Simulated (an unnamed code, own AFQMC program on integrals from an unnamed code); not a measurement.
# The fluorine atom (doublet): quantum Monte Carlo beside coupled cluster, 6-31G

Aim: compute the fluorine atom (doublet) with auxiliary-field quantum Monte Carlo on the same integrals as coupled cluster, and set the energies side by side.

Computed with the unnamed code, Gaussian basis, and an in-house AFQMC program on its integrals; all values are calculated. Level: 6-31G, frozen cores.

The runs, in order: Full CI; PBE (unrestricted); r2SCAN (unrestricted); PBE0 (unrestricted); B3LYP (unrestricted); wB97M-V (unrestricted); B2PLYP (unrestricted); CCSD(T) on UHF; Full CI; Full CI (quartet); CCSDT(Q) on UHF; CCSDTQ on UHF; Phaseless AFQMC, CISD trial on UHF; Phaseless AFQMC, single-determinant trial on UHF; Free-projection AFQMC, CISD trial on UHF.

### 1 The atom

A free atom, in its lowest state of this spin that the program finds.

1 atom, charge 0, spin multiplicity 2.

### 2 Full CI

in.yaml reads:

```yaml
crystal:
  periodic: [false, false, false]
  atoms:
    - {symbol: F, position_ang: [0.000000, 0.000000, 0.000000]}
basis:
  gaussian: {orbitals: 6-31G}
magnetization: {spin_polarized: false, initial_magnetization: 1}
correlation: {method: fci, electrons: outside_noble_gas}
```

On the command line:

```sh
> dft run in.yaml --threads 1 --pin off --events-out ev --progress --plain --max-ram 16896MiB --backend cuda --devices 0, --max-vram 18GiB
```

Output:

```text
Functional definition: HF
  name "HF"
  cite "Fock, Z. Phys. 61, 126 (1930) doi:10.1007/BF01340294"
  parent pbe
  exchange = exact_x
  correlation = 0
42 factors; integrals over basis functions are off by at most 2.5e-8 eV
mean field evaluation 1: about -2703.6385 eV, gradient 5.7e0 eV
mean field evaluation 2: about -2703.6385 eV, gradient 5.7e0 eV
mean field evaluation 4: about -2703.7290 eV, gradient 3.4e-1 eV
mean field evaluation 8: about -2703.7293 eV, gradient 1.3e-4 eV
mean field evaluation 16: about -2703.7293 eV, gradient 1.3e-6 eV
mean field -2703.72927399 eV, -99.3602181657 hartree, gradient 1.0e-6 eV, S^2 0.750000; 3 other end points of the search recorded, 0 dependent functions left out
mean field evaluation 32: about -2703.7379 eV, gradient 1.5e0 eV
1 core orbitals not correlated: weight in the atoms' cores, before any rotation towards them, 1.000 or more for the frozen orbitals, at most 0.000 for the correlated occupied ones
reference -2703.72927399 eV, -99.3602181657 hartree; 4, 3 occupied and 4, 5 virtual orbitals, 42 factors
state -2706.07889051 eV, -99.4465649802 hartree
Total energy: -2706.07889051 eV, -99.4465649802 hartree
```

It took 2.3 s on 1 × NVIDIA H100 80GB HBM3 with 1 thread of AMD EPYC 7R13 (Zen 3), shared host.

From the report: 500 determinants, symmetry B2u.

### 3 PBE (unrestricted)

in.yaml reads:

```yaml
crystal:
  periodic: [false, false, false]
  atoms:
    - {symbol: F, position_ang: [0.000000, 0.000000, 0.000000]}
basis:
  gaussian: {orbitals: 6-31G}
magnetization: {spin_polarized: true, initial_magnetization: 1}
hamiltonian: {xc: {name: PBE}}
output: {orbitals: {seedname: orbitals}}
```

On the command line:

```sh
> dft run in.yaml --threads 1 --pin off --events-out ev --progress --plain --max-ram 5632MiB --backend cpu
```

Output:

```text
Functional definition: PBE
  name "PBE"
  cite "Perdew, Burke & Ernzerhof, Phys. Rev. Lett. 77, 3865 (1996) doi:10.1103/PhysRevLett.77.3865"
  parent pbe
  parameter kappa = 0.804
  parameter beta = 0.06672455060314922
  exchange = pbe_x(kappa = kappa, mu = beta*pi^2/3)
  correlation = pbe_c(beta = beta)
35 factors; integrals over basis functions are off by at most 2.5e-4 eV
mean field evaluation 1: about -2710.5106 eV, gradient 4.4e0 eV
mean field evaluation 2: about -2710.5199 eV, gradient 4.3e0 eV
mean field evaluation 4: about -2710.5711 eV, gradient 1.2e-1 eV
mean field evaluation 8: about -2710.5711 eV, gradient 6.5e-5 eV
mean field evaluation 16: about -2710.5711 eV, gradient 1.2e-6 eV
mean field -2710.57105450 eV, -99.6116489618 hartree, gradient 6.5e-5 eV, S^2 0.750298; 2 other end points of the search recorded, 0 dependent functions left out
reference -2710.57105788 eV, -99.6116490859 hartree; 5, 4 occupied and 4, 5 virtual orbitals, 35 factors
Total energy: -2710.57105788 eV, -99.6116490859 hartree
```

Run time: 0.18 s. Hardware: 1 thread of AMD EPYC 7R13 (Zen 3), shared host.

From the report: ⟨S²⟩ of the determinant 0.750 (pure doublet: 0.75).

### 4 r2SCAN (unrestricted)

in.yaml: that of step 3 with these lines changed.

```diff
@@ -7,3 +7,2 @@
 magnetization: {spin_polarized: true, initial_magnetization: 1}
-hamiltonian: {xc: {name: PBE}}
-output: {orbitals: {seedname: orbitals}}
+hamiltonian: {xc: {name: r2SCAN}}
```

Same command.

Output:

```text
Functional definition: r2SCAN
  name "r2SCAN"
  cite "Furness, Kaplan, Ning, Perdew & Sun, J. Phys. Chem. Lett. 11, 8208 (2020) doi:10.1021/acs.jpclett.0c02405"
  cite "Furness, Kaplan, Ning, Perdew & Sun, J. Phys. Chem. Lett. 11, 9248 (2020) doi:10.1021/acs.jpclett.0c03077"
  parent r2scan
  parameter k0 = 0.174
  parameter k1 = 0.065
  parameter a1 = 4.9479
  exchange = r2scan_x(k0 = k0, k1 = k1, a1 = a1)
  correlation = r2scan_c
35 factors; integrals over basis functions are off by at most 2.5e-4 eV
mean field evaluation 1: about -2712.1738 eV, gradient 3.6e0 eV
mean field evaluation 2: about -2712.1921 eV, gradient 2.9e0 eV
mean field evaluation 4: about -2712.2159 eV, gradient 1.8e-1 eV
mean field evaluation 8: about -2712.2176 eV, gradient 4.4e-4 eV
mean field -2712.21763389 eV, -99.6721596382 hartree, gradient 1.3e-5 eV, S^2 0.750512; 0 other end points of the search recorded, 0 dependent functions left out
reference -2712.21763482 eV, -99.6721596725 hartree; 5, 4 occupied and 4, 5 virtual orbitals, 35 factors
Total energy: -2712.21763482 eV, -99.6721596725 hartree
```

Run time: 0.31 s. Hardware: 1 thread of AMD EPYC 7R13 (Zen 3), shared host.

From the report: ⟨S²⟩ of the determinant 0.751 (pure doublet: 0.75).

### 5 PBE0 (unrestricted)

in.yaml: that of step 4 with these lines changed.

```diff
@@ -7,2 +7,3 @@
 magnetization: {spin_polarized: true, initial_magnetization: 1}
-hamiltonian: {xc: {name: r2SCAN}}
+hamiltonian: {xc: {name: PBE0}}
+output: {orbitals: {seedname: orbitals}}
```

The command is unchanged.

Output:

```text
Functional definition: PBE0
  name "PBE0"
  cite "Adamo & Barone, J. Chem. Phys. 110, 6158 (1999) doi:10.1063/1.478522"
  cite "Perdew, Burke & Ernzerhof, Phys. Rev. Lett. 77, 3865 (1996) doi:10.1103/PhysRevLett.77.3865"
  parent pbe
  parameter a = 0.25
  parameter kappa = 0.804
  parameter beta = 0.06672455060314922
  exchange = (1 - a)*pbe_x(kappa = kappa, mu = beta*pi^2/3) + a*exact_x
  correlation = pbe_c(beta = beta)
35 factors; integrals over basis functions are off by at most 2.5e-4 eV
mean field evaluation 1: about -2710.8403 eV, gradient 2.5e0 eV
mean field evaluation 2: about -2710.8580 eV, gradient 1.5e0 eV
mean field evaluation 4: about -2710.8645 eV, gradient 2.7e-1 eV
mean field evaluation 8: about -2710.8647 eV, gradient 1.8e-3 eV
mean field -2710.86470641 eV, -99.6224404703 hartree, gradient 2.4e-5 eV, S^2 0.750375; 0 other end points of the search recorded, 0 dependent functions left out
reference -2710.86470894 eV, -99.6224405635 hartree; 5, 4 occupied and 4, 5 virtual orbitals, 35 factors
Total energy: -2710.86470894 eV, -99.6224405635 hartree
```

It took 0.12 s on 1 thread of AMD EPYC 7R13 (Zen 3), shared host.

From the report: ⟨S²⟩ of the determinant 0.750 (pure doublet: 0.75).

### 6 B3LYP (unrestricted)

in.yaml: that of step 5 with these lines changed.

```diff
@@ -7,3 +7,2 @@
 magnetization: {spin_polarized: true, initial_magnetization: 1}
-hamiltonian: {xc: {name: PBE0}}
-output: {orbitals: {seedname: orbitals}}
+hamiltonian: {xc: {name: B3LYP}}
```

Same command.

Output, shortened:

```text
Functional definition: B3LYP
  name "B3LYP"
  cite "Stephens, Devlin, Chabalowski & Frisch, J. Phys. Chem. 98, 11623 (1994) doi:10.1021/j100096a001"
  cite "Becke, Phys. Rev. A 38, 3098 (1988) doi:10.1103/PhysRevA.38.3098"
  cite "Lee, Yang & Parr, Phys. Rev. B 37, 785 (1988) doi:10.1103/PhysRevB.37.785"
  cite "Vosko, Wilk & Nusair, Can. J. Phys. 58, 1200 (1980) doi:10.1139/p80-159"
[...]
35 factors; integrals over basis functions are off by at most 2.5e-4 eV
[...]
mean field -2713.34659680 eV, -99.7136482600 hartree, gradient 1.8e-5 eV, S^2 0.750403; 0 other end points of the search recorded, 0 dependent functions left out
reference -2713.34663670 eV, -99.7136497263 hartree; 5, 4 occupied and 4, 5 virtual orbitals, 35 factors
Total energy: -2713.34663670 eV, -99.7136497263 hartree
```

Wall time 0.12 s (1 thread of AMD EPYC 7R13 (Zen 3), shared host).

From the report: ⟨S²⟩ of the determinant 0.750 (pure doublet: 0.75).

### 7 wB97M-V (unrestricted)

in.yaml: that of step 6 with these lines changed.

```diff
@@ -7,2 +7,3 @@
 magnetization: {spin_polarized: true, initial_magnetization: 1}
-hamiltonian: {xc: {name: B3LYP}}
+hamiltonian: {xc: {name: wB97M-V}}
+output: {orbitals: {seedname: orbitals}}
```

Same command.

Output, shortened:

```text
Functional definition: wB97M-V
  name "wB97M-V"
  cite "Mardirossian & Head-Gordon, J. Chem. Phys. 144, 214110 (2016) doi:10.1063/1.4952647"
  cite "Becke, J. Chem. Phys. 107, 8554 (1997) doi:10.1063/1.475007"
  cite "Vydrov & Van Voorhis, J. Chem. Phys. 133, 244103 (2010) doi:10.1063/1.3521275"
  # Of w^i u^j: cxij and so on, Table III.
[...]
  gx(w, u) = 1 - cx + cx01*u + cx10*w
  gss(w, u) = css00 + css04*u^4 + css10*w + css20*w^2 + css43*w^4*u^3
  gos(w, u) = cos00 + cos10*w + (cos20 + cos21*u)*w^2 + (cos60 + cos61*u)*w^6
[...]
      + integral(e_c_pw_mod_opposite_spin*gos(b97_w_opposite, b97_u_opposite)) + vv10(b, c)
35 factors; integrals over basis functions are off by at most 2.5e-4 eV
15 factors; integrals over basis functions are off by at most 7.9e-5 eV
[...]
mean field -2712.69371624 eV, -99.6896553419 hartree, gradient 1.2e-5 eV, S^2 0.750559; 0 other end points of the search recorded, 0 dependent functions left out
reference -2712.69372107 eV, -99.6896555194 hartree; 5, 4 occupied and 4, 5 virtual orbitals, 35 factors
Total energy: -2712.69372107 eV, -99.6896555194 hartree
```

Run time: 0.3 s. Hardware: 1 thread of AMD EPYC 7R13 (Zen 3), shared host.

From the report: ⟨S²⟩ of the determinant 0.751 (pure doublet: 0.75).

### 8 B2PLYP (unrestricted)

in.yaml reads:

```yaml
crystal:
  periodic: [false, false, false]
  atoms:
    - {symbol: F, position_ang: [0.000000, 0.000000, 0.000000]}
basis:
  gaussian: {orbitals: 6-31G}
magnetization: {spin_polarized: true, initial_magnetization: 1}
hamiltonian: {xc: {name: B2PLYP}}
correlation: {electrons: outside_noble_gas}
```

Same command.

Output, shortened:

```text
Functional definition: B2PLYP
  name "B2PLYP"
  cite "Grimme, J. Chem. Phys. 124, 034108 (2006) doi:10.1063/1.2148954"
  cite "Becke, Phys. Rev. A 38, 3098 (1988) doi:10.1103/PhysRevA.38.3098"
  cite "Lee, Yang & Parr, Phys. Rev. B 37, 785 (1988) doi:10.1103/PhysRevB.37.785"
[...]
35 factors; integrals over basis functions are off by at most 2.5e-4 eV
[...]
mean field -2710.36258983 eV, -99.6039880264 hartree, gradient 6.5e-7 eV, S^2 0.750557; 0 other end points of the search recorded, 0 dependent functions left out
1 core orbitals not correlated: weight in the atoms' cores, before any rotation towards them, 1.000 or more for the frozen orbitals, at most 0.000 for the correlated occupied ones
reference -2710.36261542 eV, -99.6039889671 hartree; 4, 3 occupied and 4, 5 virtual orbitals, 35 factors
second order -2.52994663 eV of doubles, -0.00000000 eV of singles
Total energy: -2711.04570101 eV, -99.6290918995 hartree
```

It took 0.13 s on 1 thread of AMD EPYC 7R13 (Zen 3), shared host.

From the report: ⟨S²⟩ of the determinant 0.751 (pure doublet: 0.75).

### 9 CCSD(T) on UHF

in.yaml reads:

```yaml
crystal:
  periodic: [false, false, false]
  atoms:
    - {symbol: F, position_ang: [0.000000, 0.000000, 0.000000]}
basis:
  gaussian: {orbitals: 6-31G}
magnetization: {spin_polarized: true, initial_magnetization: 1}
correlation: {method: ccsd_t, electrons: outside_noble_gas, hamiltonian_folder: ham}
```

On the command line:

```sh
> dft run in.yaml --threads 1 --pin off --events-out ev --progress --plain --max-ram 16896MiB --backend cuda --devices 0, --max-vram 18GiB
```

Output, shortened:

```text
Functional definition: HF
  name "HF"
  cite "Fock, Z. Phys. 61, 126 (1930) doi:10.1007/BF01340294"
  parent pbe
[...]
35 factors; integrals over basis functions are off by at most 2.5e-4 eV
[...]
mean field -2703.74672534 eV, -99.3608594908 hartree, gradient 1.0e-6 eV, S^2 0.750906; 4 other end points of the search recorded, 0 dependent functions left out
1 core orbitals not correlated: weight in the atoms' cores, before any rotation towards them, 1.000 or more for the frozen orbitals, at most 0.000 for the correlated occupied ones
reference -2703.74672534 eV, -99.3608594908 hartree; 4, 3 occupied and 4, 5 virtual orbitals, 35 factors
second order -2.15606031 eV of doubles, -0.00000000 eV of singles
cycle   1  -2.26856864 eV  change   -1.1e-1 eV  update   1.9e-2
[...]
cycle   6  -2.31662625 eV  change   -3.2e-6 eV  update   7.8e-6
perturbative correction -0.01225224 eV, -0.0004502615 hartree
Total energy: -2706.07560383 eV, -99.4464441968 hartree
```

It took 2.6 s on 1 × NVIDIA H100 80GB HBM3 with 1 thread of AMD EPYC 7R13 (Zen 3), shared host.

From the report: ⟨S²⟩ of the determinant 0.751 (pure doublet: 0.75); correlation -2.3289 eV; T1 0.004; largest double amplitude 0.05.

This run also writes the integrals to the folder ham.

### 10 Full CI

in.yaml reads:

```yaml
hamiltonian:
  integrals:
    folder: ../ham
correlation: {method: fci}
```

The command is unchanged.

Output:

```text
Functional definition: HF
  name "HF"
  cite "Fock, Z. Phys. 61, 126 (1930) doi:10.1007/BF01340294"
  parent pbe
  exchange = exact_x
  correlation = 0
reference -2703.74672534 eV, -99.3608594908 hartree; 4, 3 occupied and 4, 5 virtual orbitals, 35 factors
state -2706.07912538 eV, -99.4465736115 hartree
Total energy: -2706.07912538 eV, -99.4465736115 hartree
```

It took 1.4 s on 1 × NVIDIA H100 80GB HBM3 with 1 thread of AMD EPYC 7R13 (Zen 3), shared host.

From the report: 500 determinants.

### 11 Full CI (quartet)

in.yaml reads:

```yaml
crystal:
  periodic: [false, false, false]
  atoms:
    - {symbol: F, position_ang: [0.000000, 0.000000, 0.000000]}
basis:
  gaussian: {orbitals: 6-31G}
magnetization: {spin_polarized: false, initial_magnetization: 3}
correlation: {method: fci, electrons: outside_noble_gas}
```

Launched as before.

Output, shortened:

```text
Functional definition: HF
  name "HF"
  cite "Fock, Z. Phys. 61, 126 (1930) doi:10.1007/BF01340294"
  parent pbe
[...]
42 factors; integrals over basis functions are off by at most 2.5e-8 eV
[...]
mean field -2667.06416410 eV, -98.0128002297 hartree, gradient 4.4e-6 eV, S^2 3.750000; 8 other end points of the search recorded, 0 dependent functions left out
[...]
determinant -2667.06416410 eV, -98.0128002297 hartree, with singles and doubles -2669.73253020 eV, -98.1108608750 hartree
determinant -2665.45514935 eV, -97.9536700280 hartree, with singles and doubles -2667.22519471 eV, -98.0187179953 hartree
1 core orbitals not correlated: weight in the atoms' cores, before any rotation towards them, 1.000 or more for the frozen orbitals, at most 0.000 for the correlated occupied ones
reference -2667.06416410 eV, -98.0128002297 hartree; 5, 2 occupied and 3, 6 virtual orbitals, 42 factors
state -2669.99146354 eV, -98.1203764998 hartree
Total energy: -2669.99146354 eV, -98.1203764998 hartree
```

It took 5.5 s on 1 × NVIDIA H100 80GB HBM3 with 1 thread of AMD EPYC 7R13 (Zen 3), shared host.

From the report: 192 determinants, symmetry B1u.

### 12 CCSDT(Q) on UHF

in.yaml reads:

```yaml
crystal:
  periodic: [false, false, false]
  atoms:
    - {symbol: F, position_ang: [0.000000, 0.000000, 0.000000]}
basis:
  gaussian: {orbitals: 6-31G}
magnetization: {spin_polarized: true, initial_magnetization: 1}
correlation: {method: ccsdt_q, electrons: outside_noble_gas}
```

Same command.

Output, shortened:

```text
Functional definition: HF
  name "HF"
  cite "Fock, Z. Phys. 61, 126 (1930) doi:10.1007/BF01340294"
  parent pbe
[...]
42 factors; integrals over basis functions are off by at most 2.5e-8 eV
[...]
mean field -2703.74672672 eV, -99.3608595414 hartree, gradient 1.0e-6 eV, S^2 0.750906; 4 other end points of the search recorded, 0 dependent functions left out
1 core orbitals not correlated: weight in the atoms' cores, before any rotation towards them, 1.000 or more for the frozen orbitals, at most 0.000 for the correlated occupied ones
reference -2703.74672672 eV, -99.3608595414 hartree; 4, 3 occupied and 4, 5 virtual orbitals, 42 factors
second order -2.15615758 eV of doubles, -0.00000000 eV of singles
cycle   1  -2.26865813 eV  change   -1.1e-1 eV  update   2.1e-2
[...]
cycle   9  -2.33060380 eV  change    1.8e-7 eV  update   9.1e-8
perturbative correction -0.00170290 eV, -0.0000625806 hartree
Total energy: -2706.07903342 eV, -99.4465702320 hartree
```

Run time: 3 s. Hardware: 1 × NVIDIA H100 80GB HBM3 with 1 thread of AMD EPYC 7R13 (Zen 3), shared host.

From the report: ⟨S²⟩ of the determinant 0.751 (pure doublet: 0.75); correlation -2.3323 eV; T1 0.003; largest double amplitude 0.05.

### 13 CCSDTQ on UHF

in.yaml: that of step 12 with these lines changed.

```diff
@@ -7,2 +7,2 @@
 magnetization: {spin_polarized: true, initial_magnetization: 1}
-correlation: {method: ccsdt_q, electrons: outside_noble_gas}
+correlation: {method: ccsdtq, electrons: outside_noble_gas}
```

Launched as before.

Output, shortened:

```text
Functional definition: HF
  name "HF"
  cite "Fock, Z. Phys. 61, 126 (1930) doi:10.1007/BF01340294"
  parent pbe
[...]
42 factors; integrals over basis functions are off by at most 2.5e-8 eV
[...]
mean field -2703.74672672 eV, -99.3608595414 hartree, gradient 1.0e-6 eV, S^2 0.750906; 4 other end points of the search recorded, 0 dependent functions left out
1 core orbitals not correlated: weight in the atoms' cores, before any rotation towards them, 1.000 or more for the frozen orbitals, at most 0.000 for the correlated occupied ones
reference -2703.74672672 eV, -99.3608595414 hartree; 4, 3 occupied and 4, 5 virtual orbitals, 42 factors
second order -2.15615758 eV of doubles, -0.00000000 eV of singles
cycle   1  -2.26865816 eV  change   -1.1e-1 eV  update   2.1e-2
[...]
cycle   9  -2.33234382 eV  change    3.3e-7 eV  update   8.6e-8
Total energy: -2706.07907053 eV, -99.4465715958 hartree
```

Wall time 6 s (1 × NVIDIA H100 80GB HBM3 with 1 thread of AMD EPYC 7R13 (Zen 3), shared host).

From the report: ⟨S²⟩ of the determinant 0.751 (pure doublet: 0.75); correlation -2.3323 eV; T1 0.003; largest double amplitude 0.05.

### 14 Phaseless AFQMC, CISD trial on UHF

It reads the integrals that the CCSD(T) run on this determinant wrote.

On the command line:

```sh
> afqmc ham --method phaseless --trial cisd --walkers 4000 --populations 20 --least-time 60 --time-step 0.005 --steps-per-block 50 --equilibration-blocks 28 --max-blocks 4000 --target-error 0.0001 --factor-cut 1e-05 --start spin_pure --seed 3908 --release-times 0.24,0.5,1,1.5 --release-step 0.02 --release-every 3 --taylor-order 6
```

Output:

```text
orbitals 8  electrons 4 3  factors 30 of 35
reference energy -99.36085949 Eh
CCSD correlation -0.08513445 Eh in 7 cycles, weight of the determinant in the CISD state 0.9800
energy of the start -99.446004 Eh
 block  time / (1/Eh)  mean weight  energy / Eh
     1     0.250  0.9999  -99.445892
     2     0.500  1.0001  -99.446306
     3     0.750  0.9998  -99.446475
     4     1.000  0.9999  -99.446738
     5     1.250  1.0000  -99.446497
     6     1.500  1.0001  -99.446419
     7     1.750  0.9997  -99.446261
     8     2.000  1.0000  -99.446478
     9     2.250  1.0000  -99.446428
    10     2.500  0.9998  -99.446622
    11     2.750  1.0000  -99.446294
    12     3.000  0.9999  -99.446424
    13     3.250  1.0000  -99.446576
    14     3.500  0.9999  -99.446467
    15     3.750  1.0000  -99.446408
    16     4.000  0.9999  -99.446606
    17     4.250  1.0003  -99.446408
    18     4.500  1.0003  -99.446664
    19     4.750  1.0000  -99.446509
    20     5.000  0.9998  -99.446567
    21     5.250  1.0000  -99.446558
    22     5.500  0.9997  -99.446692
    23     5.750  0.9999  -99.446489
    24     6.000  1.0000  -99.446516
    25     6.250  0.9997  -99.446450
    26     6.500  1.0000  -99.446700
    27     6.750  0.9996  -99.446434
    28     7.000  0.9997  -99.446608
    29     7.250  0.9998  -99.446382
    30     7.500  0.9999  -99.446502
    31     7.750  1.0002  -99.446541
    32     8.000  1.0000  -99.446728
    33     8.250  1.0000  -99.446556
    34     8.500  1.0001  -99.446685
    35     8.750  1.0001  -99.446560
    36     9.000  1.0002  -99.446610
    37     9.250  1.0001  -99.446464
    38     9.500  1.0002  -99.446479
    39     9.750  0.9998  -99.446544
    40    10.000  0.9996  -99.446495
    41    10.250  0.9999  -99.446209
    42    10.500  0.9997  -99.446518
    43    10.750  0.9998  -99.446432
    44    11.000  1.0003  -99.446647
    45    11.250  1.0001  -99.446718
    46    11.500  0.9997  -99.446386
    47    11.750  0.9998  -99.446644
    48    12.000  1.0002  -99.446379
    49    12.250  0.9997  -99.446504
    50    12.500  1.0001  -99.446649
    51    12.750  0.9999  -99.446548
    52    13.000  1.0001  -99.446663
    53    13.250  1.0000  -99.446433
    54    13.500  0.9999  -99.446489
    55    13.750  0.9998  -99.446676
    56    14.000  1.0001  -99.446759
    57    14.250  1.0001  -99.446860
    58    14.500  0.9997  -99.446690
    59    14.750  0.9998  -99.446444
    60    15.000  1.0001  -99.446452
    61    15.250  1.0002  -99.446597
    62    15.500  1.0002  -99.446329
    63    15.750  1.0000  -99.446645
    64    16.000  1.0002  -99.446523
    65    16.250  1.0000  -99.446684
    66    16.500  0.9998  -99.449643
    67    16.750  0.9999  -99.446568
    68    17.000  1.0000  -99.446516
    69    17.250  0.9999  -99.446556
    70    17.500  1.0004  -99.446513
    71    17.750  0.9999  -99.446390
    72    18.000  1.0000  -99.446621
    73    18.250  0.9998  -99.446761
    74    18.500  1.0000  -99.446413
    75    18.750  1.0001  -99.446456
    76    19.000  1.0004  -99.446527
    77    19.250  1.0001  -99.446502
    78    19.500  1.0001  -99.446883
error from the spread of 20 populations
released: time / (1/Eh)  energy / Eh  error  mean overlap
  0.24  -99.446552  0.000014  1.0004
  0.50  -99.446597  0.000018  0.9990
  1.00  -99.446593  0.000020  0.9963
  1.50  -99.446530  0.000041  0.9966
energy -99.446615 +/- 0.000067 Eh
```

Energy -2706.0803 ± 0.0018 eV. Caveats: constraint bias not in the error.

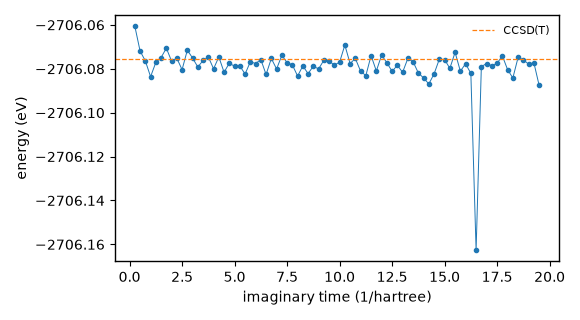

Block energies along the walk.

[end of part 1 of 2]
